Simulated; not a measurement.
# BGeC (quartet): PBE, r2SCAN, PBE0, B3LYP over vertical spin and charge gaps and displaced geometries, cc-pVDZ

Aim: run BGeC (quartet) with these functionals over vertical spin and charge gaps and displaced geometries, and hold them against the top wave-function level at the same points.

Computed with an electronic-structure code, Gaussian basis. Level: cc-pVDZ, all electrons in the functionals.

The runs, in order: PBE, r2SCAN, PBE0, B3LYP, at charge 0, quartet; charge 0, doublet; charge 0, sextet; charge 1, triplet; charge 1, quintet; displaced geometry v1; displaced geometry v2.

26 further runs of the same task are left out: 15 that didn't finish, 11 set aside as unsound or not needed. Runs told in other sessions of the task aren't counted.

### Step 1. What is computed

The geometry is a PBE0/def2-TZVP stationary point (not a proven minimum). No spin-orbit coupling is included. The filled d shell of Ge may be among the frozen orbitals whatever the setting's name suggests.

3 atoms, charge 0, spin multiplicity 4.

Atoms are counted from 1 here; the program's logs count them from 0.

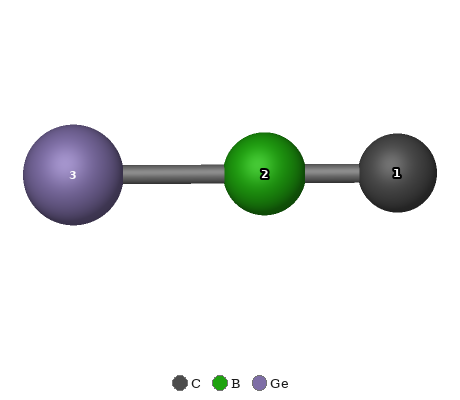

The geometry (carbon dark grey, boron green, germanium purple); atoms are numbered from 1 in the order of the file.

No dispersion term is added. B3LYP takes the VWN-RPA correlation.

The geometry shown and the zero of energy belong to the point charge 0, quartet. The yardstick, UCCSD(T), and other wave-function levels (R restricted, U unrestricted, valence and pair active spaces) come from earlier runs.

### Step 2. PBE, charge 0, quartet

File in.yaml:

```yaml
crystal:
  periodic: [false, false, false]
  atoms:
    - {symbol: C, position_ang: [0.000000, 0.000000, -1.609400]}
    - {symbol: B, position_ang: [0.000000, 0.000000, -0.204900]}
    - {symbol: Ge, position_ang: [0.000000, 0.000000, 1.814300]}
basis:
  gaussian: {orbitals: cc-pVDZ}
magnetization: {spin_polarized: true, initial_magnetization: 3}
hamiltonian: {xc: {name: PBE}}
output: {orbitals: {seedname: orbitals}}
```

On the command line:

```sh
$ dft run in.yaml --threads 1 --pin off --events-out ev --progress --plain --max-ram 2393MiB
```

What it wrote (excerpt; [...] marks lines left out):

```text
Functional definition: PBE
  name "PBE"
  cite "Perdew, Burke & Ernzerhof, Phys. Rev. Lett. 77, 3865 (1996) doi:10.1103/PhysRevLett.77.3865"
  parent pbe
[...]
709 factors; their error is unknown
[...]
mean field -58212.26184788 eV, -2139.2611652215 hartree, gradient 2.2e-6 eV, S^2 3.786380; 15 other end points of the search recorded, 0 dependent functions left out
reference -58212.26187423 eV, -2139.2611661895 hartree; 23, 20 occupied and 32, 35 virtual orbitals, 709 factors
Total energy: -58212.26187423 eV, -2139.2611661895 hartree
```

It took 18 s on 1 thread of Arm Neoverse V1, shared host.

From the report: ⟨S²⟩ of the determinant 3.786 (pure quartet: 3.75).

### Step 3. PBE, charge 0, doublet

Changes to in.yaml since step 2:

```diff
@@ -8,3 +8,3 @@
   gaussian: {orbitals: cc-pVDZ}
-magnetization: {spin_polarized: true, initial_magnetization: 3}
+magnetization: {spin_polarized: true, initial_magnetization: 1}
 hamiltonian: {xc: {name: PBE}}
```

Launched as before.

What it wrote (excerpt; [...] marks lines left out):

```text
Functional definition: PBE
  name "PBE"
  cite "Perdew, Burke & Ernzerhof, Phys. Rev. Lett. 77, 3865 (1996) doi:10.1103/PhysRevLett.77.3865"
  parent pbe
[...]
709 factors; their error is unknown
[...]
mean field -58213.27703754 eV, -2139.2984727531 hartree, gradient 7.9e-6 eV, S^2 1.138945; 12 other end points of the search recorded, 0 dependent functions left out
reference -58213.27706156 eV, -2139.2984736358 hartree; 22, 21 occupied and 33, 34 virtual orbitals, 709 factors
Total energy: -58213.27706156 eV, -2139.2984736358 hartree
```

Run time: 11 s. Hardware: 1 thread of Arm Neoverse V1, shared host.

From the report: ⟨S²⟩ of the determinant 1.139 (pure doublet: 0.75).

From charge 0, quartet: -23.4 kcal/mol.

### Step 4. PBE, charge 0, sextet

Changes to in.yaml since step 3:

```diff
@@ -8,3 +8,3 @@
   gaussian: {orbitals: cc-pVDZ}
-magnetization: {spin_polarized: true, initial_magnetization: 1}
+magnetization: {spin_polarized: true, initial_magnetization: 5}
 hamiltonian: {xc: {name: PBE}}
```

Same command.

What it wrote (excerpt; [...] marks lines left out):

```text
Functional definition: PBE
  name "PBE"
  cite "Perdew, Burke & Ernzerhof, Phys. Rev. Lett. 77, 3865 (1996) doi:10.1103/PhysRevLett.77.3865"
  parent pbe
[...]
709 factors; their error is unknown
[...]
mean field -58210.89199438 eV, -2139.2108240336 hartree, gradient 3.0e-6 eV, S^2 8.753656; 7 other end points of the search recorded, 0 dependent functions left out
reference -58210.89202358 eV, -2139.2108251070 hartree; 24, 19 occupied and 31, 36 virtual orbitals, 709 factors
Total energy: -58210.89202358 eV, -2139.2108251070 hartree
```

Wall time 6 s (1 thread of Arm Neoverse V1, shared host).

From the report: ⟨S²⟩ of the determinant 8.754 (pure sextet: 8.75).

From charge 0, quartet: +31.6 kcal/mol.

### Step 5. PBE, charge 1, triplet

Changes to in.yaml since step 4:

```diff
@@ -8,3 +8,4 @@
   gaussian: {orbitals: cc-pVDZ}
-magnetization: {spin_polarized: true, initial_magnetization: 5}
+total_charge: 1
+magnetization: {spin_polarized: true, initial_magnetization: 2}
 hamiltonian: {xc: {name: PBE}}
```

The command is unchanged.

What it wrote (excerpt; [...] marks lines left out):

```text
Functional definition: PBE
  name "PBE"
  cite "Perdew, Burke & Ernzerhof, Phys. Rev. Lett. 77, 3865 (1996) doi:10.1103/PhysRevLett.77.3865"
  parent pbe
[...]
709 factors; their error is unknown
[...]
mean field -58204.51713286 eV, -2138.9765521938 hartree, gradient 1.2e-5 eV, S^2 2.128266; 12 other end points of the search recorded, 0 dependent functions left out
reference -58204.51716230 eV, -2138.9765532759 hartree; 22, 20 occupied and 33, 35 virtual orbitals, 709 factors
Total energy: -58204.51716230 eV, -2138.9765532759 hartree
```

It took 9 s on 1 thread of Arm Neoverse V1, shared host.

From the report: ⟨S²⟩ of the determinant 2.128 (pure triplet: 2.00).

From charge 0, quartet: +178.6 kcal/mol.

### Step 6. PBE, charge 1, quintet

Changes to in.yaml since step 5:

```diff
@@ -9,3 +9,3 @@
 total_charge: 1
-magnetization: {spin_polarized: true, initial_magnetization: 2}
+magnetization: {spin_polarized: true, initial_magnetization: 4}
 hamiltonian: {xc: {name: PBE}}
```

Same command.

What it wrote (excerpt; [...] marks lines left out):

```text
Functional definition: PBE
  name "PBE"
  cite "Perdew, Burke & Ernzerhof, Phys. Rev. Lett. 77, 3865 (1996) doi:10.1103/PhysRevLett.77.3865"
  parent pbe
[...]
709 factors; their error is unknown
[...]
mean field -58203.16761557 eV, -2138.9269583484 hartree, gradient 5.0e-6 eV, S^2 6.003573; 12 other end points of the search recorded, 0 dependent functions left out
reference -58203.16764754 eV, -2138.9269595232 hartree; 23, 19 occupied and 32, 36 virtual orbitals, 709 factors
Total energy: -58203.16764754 eV, -2138.9269595232 hartree
```

Wall time 11 s (1 thread of Arm Neoverse V1, shared host).

From the report: ⟨S²⟩ of the determinant 6.004 (pure quintet: 6.00).

From charge 0, quartet: +209.7 kcal/mol.

### Step 7. PBE, displaced geometry v1

File in.yaml:

```yaml
crystal:
  periodic: [false, false, false]
  atoms:
    - {symbol: C, position_ang: [-0.015433, -0.009008, -1.587760]}
    - {symbol: B, position_ang: [-0.016266, -0.025151, -0.194413]}
    - {symbol: Ge, position_ang: [0.031698, 0.034159, 1.782173]}
basis:
  gaussian: {orbitals: cc-pVDZ}
magnetization: {spin_polarized: true, initial_magnetization: 3}
hamiltonian: {xc: {name: PBE}}
output: {orbitals: {seedname: orbitals}}
```

Launched as before.

What it wrote (excerpt; [...] marks lines left out):

```text
Functional definition: PBE
  name "PBE"
  cite "Perdew, Burke & Ernzerhof, Phys. Rev. Lett. 77, 3865 (1996) doi:10.1103/PhysRevLett.77.3865"
  parent pbe
[...]
709 factors; their error is unknown
[...]
mean field -58212.22639851 eV, -2139.2598624811 hartree, gradient 1.2e-6 eV, S^2 3.783879; 14 other end points of the search recorded, 0 dependent functions left out
reference -58212.22642476 eV, -2139.2598634456 hartree; 23, 20 occupied and 32, 35 virtual orbitals, 709 factors
Total energy: -58212.22642476 eV, -2139.2598634456 hartree
```

Run time: 35 s. Hardware: 1 thread of Arm Neoverse V1, shared host.

From the report: ⟨S²⟩ of the determinant 3.784 (pure quartet: 3.75).

From charge 0, quartet: +0.8 kcal/mol.

### Step 8. PBE, displaced geometry v2

File in.yaml:

```yaml
crystal:
  periodic: [false, false, false]
  atoms:
    - {symbol: C, position_ang: [0.084376, 0.005225, -1.614402]}
    - {symbol: B, position_ang: [-0.080498, 0.013599, -0.198309]}
    - {symbol: Ge, position_ang: [-0.003878, -0.018825, 1.812711]}
basis:
  gaussian: {orbitals: cc-pVDZ}
magnetization: {spin_polarized: true, initial_magnetization: 3}
hamiltonian: {xc: {name: PBE}}
output: {orbitals: {seedname: orbitals}}
```

Launched as before.

What it wrote (excerpt; [...] marks lines left out):

```text
Functional definition: PBE
  name "PBE"
  cite "Perdew, Burke & Ernzerhof, Phys. Rev. Lett. 77, 3865 (1996) doi:10.1103/PhysRevLett.77.3865"
  parent pbe
[...]
709 factors; their error is unknown
[...]
mean field -58212.27923415 eV, -2139.2618041550 hartree, gradient 4.1e-6 eV, S^2 3.788815; 14 other end points of the search recorded, 0 dependent functions left out
reference -58212.27926077 eV, -2139.2618051334 hartree; 23, 20 occupied and 32, 35 virtual orbitals, 709 factors
Total energy: -58212.27926077 eV, -2139.2618051334 hartree
```

Wall time 26 s (1 thread of Arm Neoverse V1, shared host).

From the report: ⟨S²⟩ of the determinant 3.789 (pure quartet: 3.75).

From charge 0, quartet: -0.4 kcal/mol.

### Step 9. r2SCAN, charge 0, quartet

File in.yaml:

```yaml
crystal:
  periodic: [false, false, false]
  atoms:
    - {symbol: C, position_ang: [0.000000, 0.000000, -1.609400]}
    - {symbol: B, position_ang: [0.000000, 0.000000, -0.204900]}
    - {symbol: Ge, position_ang: [0.000000, 0.000000, 1.814300]}
basis:
  gaussian: {orbitals: cc-pVDZ}
magnetization: {spin_polarized: true, initial_magnetization: 3}
hamiltonian: {xc: {name: r2SCAN}}
```

Launched as before.

What it wrote (excerpt; [...] marks lines left out):

```text
Functional definition: r2SCAN
  name "r2SCAN"
  cite "Furness, Kaplan, Ning, Perdew & Sun, J. Phys. Chem. Lett. 11, 8208 (2020) doi:10.1021/acs.jpclett.0c02405"
  cite "Furness, Kaplan, Ning, Perdew & Sun, J. Phys. Chem. Lett. 11, 9248 (2020) doi:10.1021/acs.jpclett.0c03077"
  parent r2scan
[...]
709 factors; their error is unknown
[...]
mean field -58221.91245232 eV, -2139.6158183931 hartree, gradient 1.5e-5 eV, S^2 3.893682; 11 other end points of the search recorded, 0 dependent functions left out
reference -58221.91246112 eV, -2139.6158187165 hartree; 23, 20 occupied and 32, 35 virtual orbitals, 709 factors
Total energy: -58221.91246112 eV, -2139.6158187165 hartree
```

Run time: 49 s. Hardware: 1 thread of Arm Neoverse V1, shared host.

From the report: ⟨S²⟩ of the determinant 3.894 (pure quartet: 3.75).

### Step 10. r2SCAN, charge 0, doublet

Changes to in.yaml since step 9:

```diff
@@ -8,3 +8,3 @@
   gaussian: {orbitals: cc-pVDZ}
-magnetization: {spin_polarized: true, initial_magnetization: 3}
+magnetization: {spin_polarized: true, initial_magnetization: 1}
 hamiltonian: {xc: {name: r2SCAN}}
```

Same command.

What it wrote (excerpt; [...] marks lines left out):

```text
Functional definition: r2SCAN
  name "r2SCAN"
  cite "Furness, Kaplan, Ning, Perdew & Sun, J. Phys. Chem. Lett. 11, 8208 (2020) doi:10.1021/acs.jpclett.0c02405"
  cite "Furness, Kaplan, Ning, Perdew & Sun, J. Phys. Chem. Lett. 11, 9248 (2020) doi:10.1021/acs.jpclett.0c03077"
  parent r2scan
[...]
709 factors; their error is unknown
[...]
mean field -58222.76944173 eV, -2139.6473121731 hartree, gradient 3.5e-5 eV, S^2 1.543051; 12 other end points of the search recorded, 0 dependent functions left out
reference -58222.76945052 eV, -2139.6473124961 hartree; 22, 21 occupied and 33, 34 virtual orbitals, 709 factors
Total energy: -58222.76945052 eV, -2139.6473124961 hartree
```

Run time: 40 s. Hardware: 1 thread of Arm Neoverse V1, shared host.

From the report: ⟨S²⟩ of the determinant 1.543 (pure doublet: 0.75). The determinant of r2SCAN (⟨S²⟩ 1.54) is far from a pure spin state, so its energy mixes those of several spin states; that is harmless only where they are near-degenerate.

From charge 0, quartet: -19.8 kcal/mol.

### Step 11. r2SCAN, charge 0, sextet

Changes to in.yaml since step 10:

```diff
@@ -8,3 +8,3 @@
   gaussian: {orbitals: cc-pVDZ}
-magnetization: {spin_polarized: true, initial_magnetization: 1}
+magnetization: {spin_polarized: true, initial_magnetization: 5}
 hamiltonian: {xc: {name: r2SCAN}}
```

Launched as before.

What it wrote (excerpt; [...] marks lines left out):

```text
Functional definition: r2SCAN
  name "r2SCAN"
  cite "Furness, Kaplan, Ning, Perdew & Sun, J. Phys. Chem. Lett. 11, 8208 (2020) doi:10.1021/acs.jpclett.0c02405"
  cite "Furness, Kaplan, Ning, Perdew & Sun, J. Phys. Chem. Lett. 11, 9248 (2020) doi:10.1021/acs.jpclett.0c03077"
  parent r2scan
[...]
709 factors; their error is unknown
[...]
mean field -58220.60936319 eV, -2139.5679307509 hartree, gradient 8.0e-6 eV, S^2 8.759011; 7 other end points of the search recorded, 0 dependent functions left out
reference -58220.60937230 eV, -2139.5679310856 hartree; 24, 19 occupied and 31, 36 virtual orbitals, 709 factors
Total energy: -58220.60937230 eV, -2139.5679310856 hartree
```

Wall time 24 s (1 thread of Arm Neoverse V1, shared host).

From the report: ⟨S²⟩ of the determinant 8.759 (pure sextet: 8.75).

From charge 0, quartet: +30.0 kcal/mol.

### Step 12. r2SCAN, charge 1, triplet

Changes to in.yaml since step 11:

```diff
@@ -8,3 +8,4 @@
   gaussian: {orbitals: cc-pVDZ}
-magnetization: {spin_polarized: true, initial_magnetization: 5}
+total_charge: 1
+magnetization: {spin_polarized: true, initial_magnetization: 2}
 hamiltonian: {xc: {name: r2SCAN}}
```

The command is unchanged.

What it wrote (excerpt; [...] marks lines left out):

```text
Functional definition: r2SCAN
  name "r2SCAN"
  cite "Furness, Kaplan, Ning, Perdew & Sun, J. Phys. Chem. Lett. 11, 8208 (2020) doi:10.1021/acs.jpclett.0c02405"
  cite "Furness, Kaplan, Ning, Perdew & Sun, J. Phys. Chem. Lett. 11, 9248 (2020) doi:10.1021/acs.jpclett.0c03077"
  parent r2scan
[...]
709 factors; their error is unknown
[...]
mean field -58214.01393247 eV, -2139.3255531424 hartree, gradient 1.9e-5 eV, S^2 2.314284; 3 other end points of the search recorded, 0 dependent functions left out
reference -58214.01394198 eV, -2139.3255534918 hartree; 22, 20 occupied and 33, 35 virtual orbitals, 709 factors
Total energy: -58214.01394198 eV, -2139.3255534918 hartree
```

Wall time 12 s (1 thread of Arm Neoverse V1, shared host).

From the report: ⟨S²⟩ of the determinant 2.314 (pure triplet: 2.00).

From charge 0, quartet: +182.1 kcal/mol.

### Step 13. r2SCAN, charge 1, quintet

Changes to in.yaml since step 12:

```diff
@@ -9,3 +9,4 @@
 total_charge: 1
-magnetization: {spin_polarized: true, initial_magnetization: 2}
+magnetization: {spin_polarized: true, initial_magnetization: 4}
 hamiltonian: {xc: {name: r2SCAN}}
+output: {forces: true}
```

The command is unchanged.

What it wrote:

```text
Functional definition: r2SCAN
  name "r2SCAN"
  cite "Furness, Kaplan, Ning, Perdew & Sun, J. Phys. Chem. Lett. 11, 8208 (2020) doi:10.1021/acs.jpclett.0c02405"
  cite "Furness, Kaplan, Ning, Perdew & Sun, J. Phys. Chem. Lett. 11, 9248 (2020) doi:10.1021/acs.jpclett.0c03077"
  parent r2scan
  parameter k0 = 0.174
  parameter k1 = 0.065
  parameter a1 = 4.9479
  exchange = r2scan_x(k0 = k0, k1 = k1, a1 = a1)
  correlation = r2scan_c
709 factors; their error is unknown
mean field evaluation 1: about -58199.1411 eV, gradient 3.6e1 eV
mean field evaluation 2: about -58088.1853 eV, gradient 8.9e1 eV
mean field evaluation 4: about -58212.6723 eV, gradient 3.8e0 eV
mean field evaluation 8: about -58212.8579 eV, gradient 1.2e-1 eV
mean field evaluation 16: about -58212.8422 eV, gradient 3.0e-4 eV
mean field evaluation 32: about -58212.8428 eV, gradient 2.0e-5 eV
mean field evaluation 64: about -58211.6353 eV, gradient 6.8e-4 eV
mean field evaluation 96: about -58211.6975 eV, gradient 4.8e-1 eV
mean field evaluation 128: about -58212.6733 eV, gradient 1.4e0 eV
mean field -58212.84281288 eV, -2139.2825152913 hartree, gradient 3.4e-7 eV, S^2 6.025302; 15 other end points of the search recorded, 0 dependent functions left out
the calculation of the forces begins
reference -58212.84282278 eV, -2139.2825156552 hartree; 23, 19 occupied and 32, 36 virtual orbitals, 709 factors
WARN: the results are in doubt because the forces break the atoms' symmetry
Total energy: -58212.84282278 eV, -2139.2825156552 hartree
Atom 0 at     0.000000     0.000000    -1.609400 Å, force    -0.029972    -0.000000    -4.002905 eV/Å
Atom 1 at     0.000000     0.000000    -0.204900 Å, force     0.050820     0.000000     2.516778 eV/Å
Atom 2 at     0.000000     0.000000     1.814300 Å, force    -0.020848    -0.000000     1.486127 eV/Å
Dipole moment:     0.002997    -0.000000    -0.794273 e Å
In doubt: the forces break the atoms' symmetry
```

Wall time 42 s (1 thread of Arm Neoverse V1, shared host).

From the report: ⟨S²⟩ of the determinant 6.025 (pure quintet: 6.00). The program marks this result as in doubt; its last lines say why.

From charge 0, quartet: +209.2 kcal/mol.

(Continued in part 2 of 3.)
